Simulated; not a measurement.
## Run report: LiRe3, single-point calculation

System: LiRe3 (4 atoms in the cell).
Method: DFT PBE, scalar-relativistic, plane waves, PAW, no spin polarisation.

The structure derives from a Materials Project entry. It belongs to a series of runs on one base structure; here: structure listed in a database for this formula (Fm-3m, No. 225).

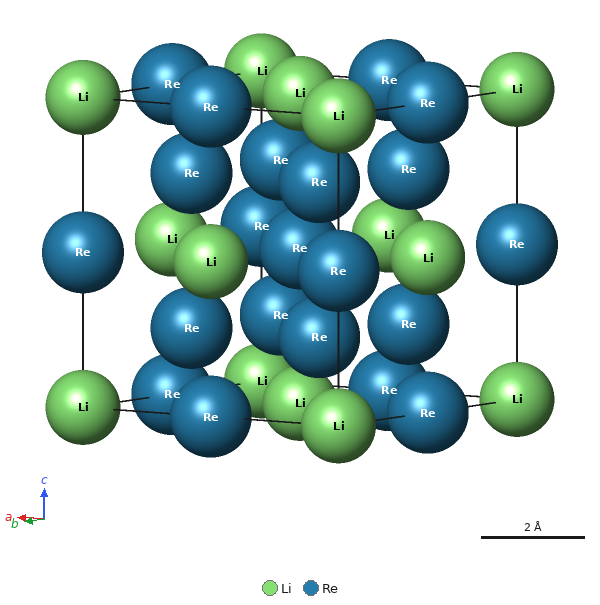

Fig. 1: The input geometry (spheres-only view of the cell 4 times as large as that of the calculation, set on its symmetry axes, seen at an oblique angle).

### Results in brief

| quantity | value |
| --- | --- |
| outcome | converged |
| space group (tolerance 0.01 Å) | Fm-3m (225) |
| electrons treated | 48 |
| free energy | −32808.0898 eV |
| Fermi energy | 19.063 eV |
| gap on the k-point mesh | none (metallic) |
| pressure | −2.99 GPa |
| largest force (length of the vector) | under 0.001 eV/Å |
| hardware | 1 thread of Intel Xeon (Granite Rapids), 176 GiB of memory available, shared host |
| wall time | 1.5 s |
| peak memory | 0.34 GiB |

Spin–orbit coupling is left out, which matters for Re.

### Input file
```yaml
crystal:
  lattice:
    - [0.0, 3.052881, 3.052881]
    - [3.052881, 0.0, 3.052881]
    - [3.052881, 3.052881, 0.0]
  atoms:
    - { symbol: Li, position: [0.0, 0.0, 0.0] }
    - { symbol: Re, position: [0.75, 0.75, 0.75] }
    - { symbol: Re, position: [0.25, 0.25, 0.25] }
    - { symbol: Re, position: [0.5, 0.5, 0.5] }
basis:
  ecutwfc: 420
kpoints:
  mp_grid: { grid: [6, 6, 6] }
hamiltonian:
  xc: pbe
scf:
  occupations: { method: gaussian, width: 0.1 }
  lower_state_search: "off"
output:
  forces: true
  stress: true
  eigenvalues: true
```

Launched with:
```bash
dft run input.yaml --threads 1 --pin off --max-ram 2560MiB --backend cpu --events-out ev --progress --plain --runs-dir out
```

### What the program printed
```
Engine: dft, x86_64-unknown-linux-gnu
Pseudopotentials: kind: paw
Pseudopotential: Li, paw, valence charge 3, recommended cutoff 420 eV (normal), Li.paw
Pseudopotential: Re, paw, valence charge 15, recommended cutoff 420 eV (normal), Re.paw
Functional definition: PBE
  parameter kappa = 0.804
  parameter beta = 0.06672455060314922
  exchange = pbe_x(kappa = kappa, mu = beta*pi^2/3)
  correlation = pbe_c(beta = beta)
Crystal: 4 atoms, lattice volume = 56.906 Å³
Basis set: ecut = 420 eV, 1139 PW (Γ), exchange–correlation on 60×60×60 points (8 copies of the dense FFT grid, shifted against one another)
Bands: 29, of which v1, the nominal top of the filled ones, is band 24 counted from 1 (23 counted from 0)
Symmetry: 48 space group operations
Space group: Fm-3m (ITA 225), of the structure as read, at distance tolerance 3.8e-5 Å
k-points: 16 of 216
Non-local potential: Li, projectors of the file, l = 0: 3, l = 1: 2, l = 2: 1
Non-local potential: Re, projectors of the file, l = 0: 3, l = 1: 2, l = 2: 2, l = 3: 1
PAW form: soft (Blöchl's): semilocal exchange-correlation on the pseudo side does not see the compensation charge
PAW one-centre angular grid: Li, 110 points (default); XC on 64 Gauss nodes
PAW one-centre angular grid: Re, 590 points (default); XC on 64 Gauss nodes
Initial density: superposition of atomic densities (neutral atoms: chi_scale 0, normalization atom), corrected by the library's trained network
Initial wavefunctions: pseudopotential atomic-orbital guess
Functional: x = pbe(κ = 0.804, μ = 0.2195149727645171), c = pbe(β = 0.06672455060314922)
SCF iter   1: F=—  HF=-32808.091098 eV  |F-HF|=—  |Δ(HF+E_count)|=         —  Δρ=5.18e-3  dr2=2.81e-2  ethr=1.77e-3  ⟨swp⟩=5.0  Hψ=1619  notcnv=0
preconditioner: auto → Kerker (q_TF=auto, 2.652 Å⁻¹)  [metal: Δε(μ)=0.102 eV  Ē_g=4.885 eV  σ=0.100 eV  W_gap=0.47  n_scr=14 (ndim 8)  ℏωp=23.1 eV  f_vac=0.000  D(μ)=3.29/eV (n_scr^D=26)]
SCF iter   2: F=—  HF=-32808.090217 eV  |F-HF|=—  |Δ(HF+E_count)|=   8.81e-4  Δρ=2.68e-3  dr2=6.96e-3  ethr=5.86e-5  ⟨swp⟩=1.4  Hψ=601  notcnv=0
preconditioner: auto → none  [insulator: Δε(μ)=0.124 eV  Ē_g=4.881 eV  σ=0.100 eV  W_gap=0.59  n_scr=14 (ndim 8)  ℏωp=23.1 eV  f_vac=0.000  D(μ)=3.36/eV (n_scr^D=26)  ε∞_Penn≈23.4]
SCF iter   3: F=—  HF=-32808.089762 eV  |F-HF|=—  |Δ(HF+E_count)|=   4.55e-4  Δρ=1.99e-4  dr2=1.40e-5  ethr=1.45e-5  ⟨swp⟩=2.0  Hψ=529  notcnv=0
SCF iter   4: F=—  HF=-32808.089779 eV  |F-HF|=—  |Δ(HF+E_count)|=   1.68e-5  Δρ=2.31e-5  dr2=2.30e-7  ethr=2.91e-8  ⟨swp⟩=2.1  Hψ=781  notcnv=0
iter 5 did not close the SCF: its close was put off for the readings that it lacked (scf_convergence_deferred on its scf_iter line)
SCF iter   5: F=-32808.089779 eV  HF=-32808.089779 eV  |F-HF|=1.92e-9  |Δ(HF+E_count)|=   5.67e-8  Δρ=3.19e-6  dr2=3.48e-9  ethr=4.80e-10  ⟨swp⟩=2.2  Hψ=617  notcnv=0
SCF iter   6: F=-32808.089779 eV  HF=-32808.089779 eV  |F-HF|=6.77e-10  |Δ(HF+E_count)|=  7.93e-10  Δρ=1.12e-6  dr2=8.44e-10  ethr=7.25e-12  ⟨swp⟩=2.3  Hψ=1464  notcnv=0
SCF 1 converged in 6 iterations: F = -32808.089779 eV  dr2 = 8.44e-10
  greatest PAW one-centre occupation: 1.000 electrons in one spin orbital (limit 2), on the Li atom at site 0 (counted from 0), in its partial waves of l = 0
SCF converged after 6 iterations
Free energy (F): -32808.089779 eV
Harris-Foulkes:  -32808.089779 eV  (|F-HF|=6.77e-10)
Internal energy: -32808.072748 eV  (E = F + TS)
E sigma→0 (E₀):  -32808.081263 eV
Entropy (-TS):   -0.017031 eV (-4.258 meV/atom)
Fermi energy:    19.062634 eV
--- Per-component energies (eV) ---
  E_band       = -471.400789
  E_kinetic    = 1639.394558
  E_local      = -3001.197921  (includes V_loc(G=0)·N_el)
  E_nonlocal   = 114.109732
  E_hartree    = 1071.272867
  E_xc         = -1220.352345
  E_vxc        = -923.011309  (∫ρ·V_xc dr)
  E_paw        = -25998.142050  (= ΣΔE_a)
  E_vpaw       = -443.243077  (= ΣTr[D̂ρ^β])
  E_aug_tail   = -0.000220  (compensation charges beyond the density's cutoff)
  E_ewald      = -5413.157370
  E_smearing   = -0.017031  (= −TS)
  E_closure    = -0.000000  (closes the sum)
  Σ components = -32808.089779   (vs F -32808.089779, Δ=0.00e0)
--- Forces (eV/Å), atoms counted from 1 ---
  atom   1  Li    -0.00000000     0.00000000     0.00000000
  atom   2  Re     0.00000000    -0.00000000     0.00000000
  atom   3  Re     0.00000000    -0.00000000     0.00000000
  atom   4  Re     0.00000000    -0.00000000     0.00000000
  max |Σ_I F_I| component: 6.94e-18 eV/Å
--- Stress (GPa, compression-positive) ---
       -2.988785       0.000000      -0.000000
       -0.000000      -2.988785       0.000000
       -0.000000      -0.000000      -2.988785
  P = ⅓ Tr σ = -2.9888 GPa (-29.888 kbar)
--- Band table (eV; the first three rows and the last of 16) ---
  k-point 0: bands = ["-61.1338", "-60.6206", "-60.6088", "-25.5075", "-23.1492", "-23.1492", "-23.1492", "-22.6116", "-22.6116", "-22.6116", "-22.2645", "-22.2645", "-22.2645", "10.4168", "14.1467", "14.1467", "15.6241", "15.6241", "15.6241", "16.4162", "16.4162", "16.4162", "20.9976", "20.9976", "20.9976", "21.1112", "21.1112", "21.9916", "21.9916"]
  k-point 1: bands = ["-61.1309", "-60.6218", "-60.6107", "-25.5086", "-23.1700", "-23.1700", "-23.1625", "-22.5868", "-22.5868", "-22.5475", "-22.3160", "-22.2679", "-22.2679", "10.8401", "14.3129", "14.3129", "15.3066", "15.7123", "15.7123", "16.5051", "16.5051", "16.5945", "19.9535", "20.2584", "20.2584", "21.0343", "21.0343", "22.0677", "22.0677"]
  k-point 2: bands = ["-61.1249", "-60.6233", "-60.6154", "-25.5113", "-23.2070", "-23.2070", "-23.1607", "-22.5414", "-22.5414", "-22.4710", "-22.3956", "-22.2753", "-22.2753", "11.9565", "14.7742", "14.7742", "15.1807", "15.6713", "15.6713", "15.8512", "16.9586", "16.9586", "18.8822", "18.9917", "18.9917", "20.9657", "20.9657", "21.7502", "21.7502"]
  k-point 15: bands = ["-61.1180", "-60.6254", "-60.6206", "-25.5141", "-23.3145", "-23.2443", "-23.0890", "-22.6456", "-22.3998", "-22.3883", "-22.3690", "-22.3171", "-22.3007", "13.7526", "13.7779", "14.1223", "15.0002", "15.8681", "16.0670", "16.7629", "16.9715", "17.9253", "18.0125", "19.3359", "19.6048", "20.4237", "20.6829", "21.4868", "21.5504"]
```

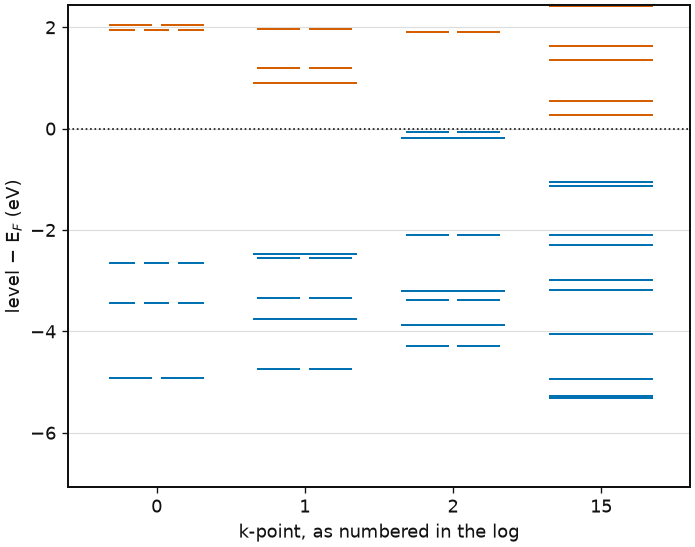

Fig. 2: Kohn–Sham levels near the Fermi level (dotted) at the few k-points that the log prints; levels within 0.02 eV of each other stand side by side. The system is metallic on the full mesh.
